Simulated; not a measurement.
# A series of single points on LiNbO₃

System: LiNbO₃ (R-3c, 10 atoms in the cell).
Method: DFT LDA, scalar-relativistic, plane waves, PAW, PAW set soft_1, no spin polarisation.

The 6 runs differ only in the geometry, by a strain of the cell at fixed fractional positions. Against run 3, the strain is εzz = η. The structure derives from an entry of the Crystallography Open Database.

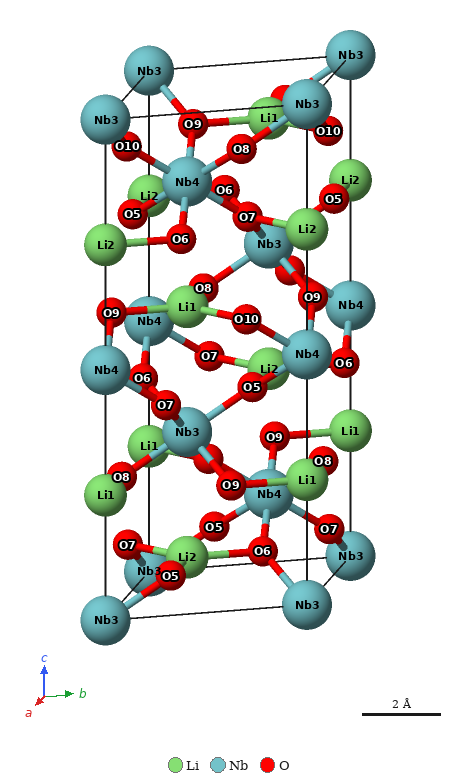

Figure 1. The structure of run 3 (ball-and-stick view of the cell 3 times as large as that of the calculation, set on its symmetry axes, seen slightly off an axis; atoms are numbered from 1 in the order of the input).

### Input of run 3
```yaml
crystal:
  lattice:
    - [2.7416, 1.582863498, 4.4434666667]
    - [-2.7416, 1.582863498, 4.4434666667]
    - [0.0, -3.165726996, 4.4434666667]
  atoms:
    - { symbol: Li, position: [0.25, 0.25, 0.25] }
    - { symbol: Li, position: [0.75, 0.75, 0.75] }
    - { symbol: Nb, position: [0.0, 0.0, 0.0] }
    - { symbol: Nb, position: [0.5, 0.5, 0.5] }
    - { symbol: O, position: [0.1254179676, 0.3745820324, 0.75] }
    - { symbol: O, position: [0.75, 0.1254179676, 0.3745820324] }
    - { symbol: O, position: [0.3745820324, 0.75, 0.1254179676] }
    - { symbol: O, position: [0.8745820324, 0.6254179676, 0.25] }
    - { symbol: O, position: [0.25, 0.8745820324, 0.6254179676] }
    - { symbol: O, position: [0.6254179676, 0.25, 0.8745820324] }
basis:
  ecutwfc: 520.0
kpoints:
  mp_grid: { grid: [6, 6, 6] }
hamiltonian:
  xc: lda
  pseudopotentials: { kind: paw, paw: { folder: soft_1 } }
scf:
  occupations: { method: gaussian, width: 0.05 }
output:
  forces: true
  stress: true
  eigenvalues: true
```

Command:
```bash
dft run input.yaml --threads 2 --pin off --max-ram 4096MiB --backend cpu --events-out ev --progress --plain --runs-dir out
```

Run 2 differs from it as follows:
```diff
-    - [2.7416, 1.582863498, 4.4434666667]
-    - [-2.7416, 1.582863498, 4.4434666667]
-    - [0.0, -3.165726996, 4.4434666667]
+    - [2.7416, 1.582863498, 4.3681333333]
+    - [-2.7416, 1.582863498, 4.3681333333]
+    - [0.0, -3.165726996, 4.3681333333]
```

### Results, with one run withheld

| run | strain parameter η (%) | free energy per atom, from the lowest run given (meV) | pressure (GPa) | gap on the mesh (eV) |
| --- | --- | --- | --- | --- |
| 1 | −3.3900 | 0.00 | −17.85 | 1.93 |
| 2 | −1.6954 | ? | ? | ? |
| 3 | 0.0000 | 20.14 | −22.32 | 2.03 |
| 4 | 3.3900 | 59.04 | −26.03 | 2.06 |
| 5 | 5.0846 | 84.84 | −27.63 | 2.05 |
| 6 | 6.7792 | 114.54 | −29.08 | 2.03 |

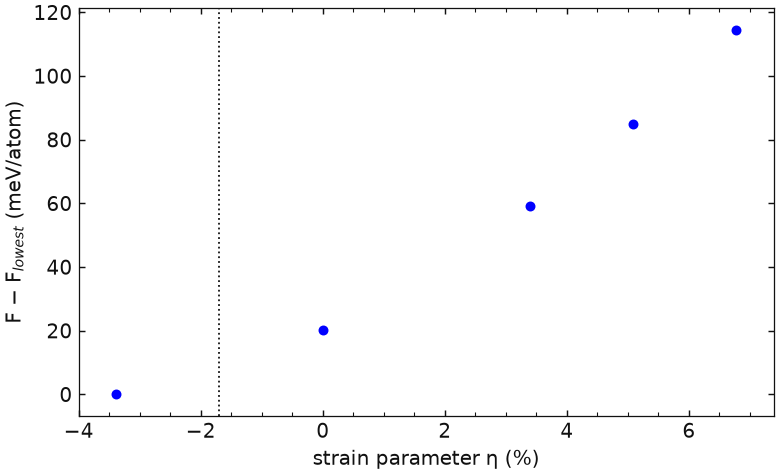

Figure 2. Free energy per atom of the runs given; the dotted line marks run 2.

What should run 2 give?

A cubic polynomial in the coordinate, fitted to the 5 runs given, misses them by under 0.01 meV per atom. With x = η − 2.3728, it reads F = 45.523 + 12.53 x + 0.75103 x² − 0.0091186 x³ (meV per atom). At run 2 it gives 7.59 meV per atom, and the run itself gives 7.57. The fit has no minimum inside this range. The gap on the mesh lies between 1.93 eV (run 1) and 2.06 eV (run 4); run 2 has 1.98 eV. These are gaps of this functional on this mesh, which can miss the band edges; they aren't the measured gap.

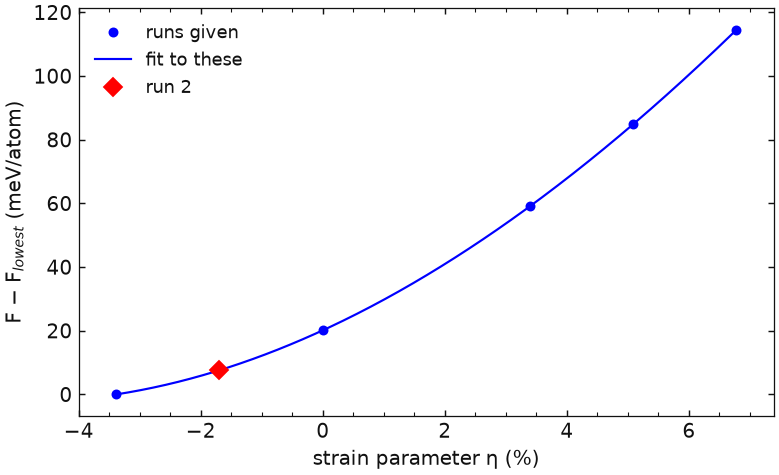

Figure 3. The fit and the withheld run.

### Output, shortened to warnings, some set-up lines, iterations and results (run 2)
```
Warning: [file] the record states the generating functional pbe (its physics header spells it `PBE`), which answers neither for hamiltonian.xc's functional nor for the lda family's — results may be inconsistent (PPs are generated against a specific XC)
Warning: [file] the record states the generating functional pbe (its physics header spells it `PBE`), which answers neither for hamiltonian.xc's functional nor for the lda family's — results may be inconsistent (PPs are generated against a specific XC)
Warning: [file] the record states the generating functional pbe (its physics header spells it `PBE`), which answers neither for hamiltonian.xc's functional nor for the lda family's — results may be inconsistent (PPs are generated against a specific XC)
Basis set: ecut = 520 eV, 3053 PW (Γ)
Symmetry: 12 space group operations
k-points: 32 of 216
Initial density: superposition of atomic densities (chi_scale 0.1, normalization cell, long waves kept (reshape's long-wave potential 0.00 eV rms))
[...]
SCF iter   1: F=—  HF=-12631.658722 eV  |F-HF|=—  |Δ(HF+E_count)|=         —  Δρ=7.89e-2  dr2=8.12e0  ethr=3.10e-3  ⟨swp⟩=6.2  Hψ=5689  notcnv=0  defer=1
SCF iter   2: F=—  HF=-12630.522542 eV  |F-HF|=—  |Δ(HF+E_count)|=    1.14e0  Δρ=4.01e-2  dr2=2.03e0  ethr=3.10e-3  ⟨swp⟩=2.2  Hψ=2337  notcnv=0  defer=113
SCF iter   3: F=—  HF=-12630.111875 eV  |F-HF|=—  |Δ(HF+E_count)|=   4.11e-1  Δρ=5.55e-3  dr2=2.98e-2  ethr=2.98e-3  ⟨swp⟩=2.0  Hψ=2078  notcnv=0  defer=113
SCF iter   4: F=—  HF=-12630.110095 eV  |F-HF|=—  |Δ(HF+E_count)|=   1.78e-3  Δρ=1.39e-3  dr2=2.05e-3  ethr=4.39e-5  ⟨swp⟩=2.2  Hψ=2372  notcnv=0  defer=85
SCF iter   5: F=—  HF=-12630.110090 eV  |F-HF|=—  |Δ(HF+E_count)|=   5.25e-6  Δρ=4.14e-4  dr2=2.63e-4  ethr=3.02e-6  ⟨swp⟩=2.5  Hψ=2320  notcnv=0  defer=85
SCF iter   6: F=—  HF=-12630.110052 eV  |F-HF|=—  |Δ(HF+E_count)|=   3.78e-5  Δρ=1.08e-4  dr2=1.82e-5  ethr=3.87e-7  ⟨swp⟩=2.5  Hψ=2112  notcnv=0  defer=85
SCF iter   7: F=—  HF=-12630.110160 eV  |F-HF|=—  |Δ(HF+E_count)|=   1.08e-4  Δρ=2.43e-5  dr2=9.51e-7  ethr=2.68e-8  ⟨swp⟩=2.6  Hψ=2003  notcnv=0  defer=85
SCF iter   8: F=-12630.110160 eV  HF=-12630.110160 eV  |F-HF|=4.50e-9  |Δ(HF+E_count)|=   1.71e-7  Δρ=3.01e-6  dr2=1.43e-8  ethr=1.47e-10  ⟨swp⟩=9.8  Hψ=5302  notcnv=0
SCF 1 converged in 8 iterations: F = -12630.110160 eV  dr2 = 1.43e-8
SCF converged after 8 iterations
Free energy (F): -12630.110160 eV
Harris-Foulkes:  -12630.110160 eV  (|F-HF|=4.50e-9)
Internal energy: -12630.110160 eV  (E = F + TS)
E sigma→0 (E₀):  -12630.110160 eV
Fermi energy:    7.422073 eV
--- Per-component energies (eV) ---
  E_band       = -590.175126
  E_kinetic    = 1763.984858
  E_local      = -4276.195998  (includes V_loc(G=0)·N_el)
  E_nonlocal   = 472.395609
  E_hartree    = 1470.763271
  E_xc         = -764.698836
  E_vxc        = -960.412823  (∫ρ·V_xc dr)
  E_paw        = -6893.614397  (= ΣΔE_a)
  E_vpaw       = -531.476079  (= ΣTr[D̂ρ^β])
  E_aug_tail   = 0.001515  (compensation charges beyond the density's cutoff)
  E_ewald      = -4404.179099
  E_core_change = 1.432916  (= ΣΔE_core)
  E_smearing   = -0.000000  (= −TS)
  E_closure    = -0.000000  (closes the sum)
  Σ components = -12630.110160   (vs F -12630.110160, Δ=0.00e0)
--- Forces (eV/Å), atoms counted from 1 ---
  atom   1  Li    -0.00000000     0.00000000    -0.00000000
  atom   2  Li     0.00000000     0.00000000     0.00000000
  atom   3  Nb     0.00000000     0.00000000    -0.00000000
  atom   4  Nb    -0.00000000     0.00000000    -0.00000000
  atom   5  O      0.91728792    -0.00000000     0.00000000
  atom   6  O     -0.45864396     0.79439464    -0.00000000
  atom   7  O     -0.45864396    -0.79439464    -0.00000000
  atom   8  O     -0.91728792     0.00000000    -0.00000000
  atom   9  O      0.45864396    -0.79439464     0.00000000
  atom  10  O      0.45864396     0.79439464     0.00000000
  max |Σ_I F_I| component: 4.44e-16 eV/Å
--- Stress (GPa, compression-positive) ---
      -26.151383      -0.000000      -0.000000
       -0.000000     -26.151383      -0.000000
       -0.000000       0.000000      -8.265392
  P = ⅓ Tr σ = -20.1894 GPa (-201.894 kbar)
```

Warnings of the run: the PAW datasets were made with another functional.

Cost: 6 timed runs behind this (LDA single point; inputs of 10 atoms) took 11 to 13 s of wall time each (median 12 s), on 2 threads of Arm Neoverse N1. The hosts were shared, and the program was a development build.
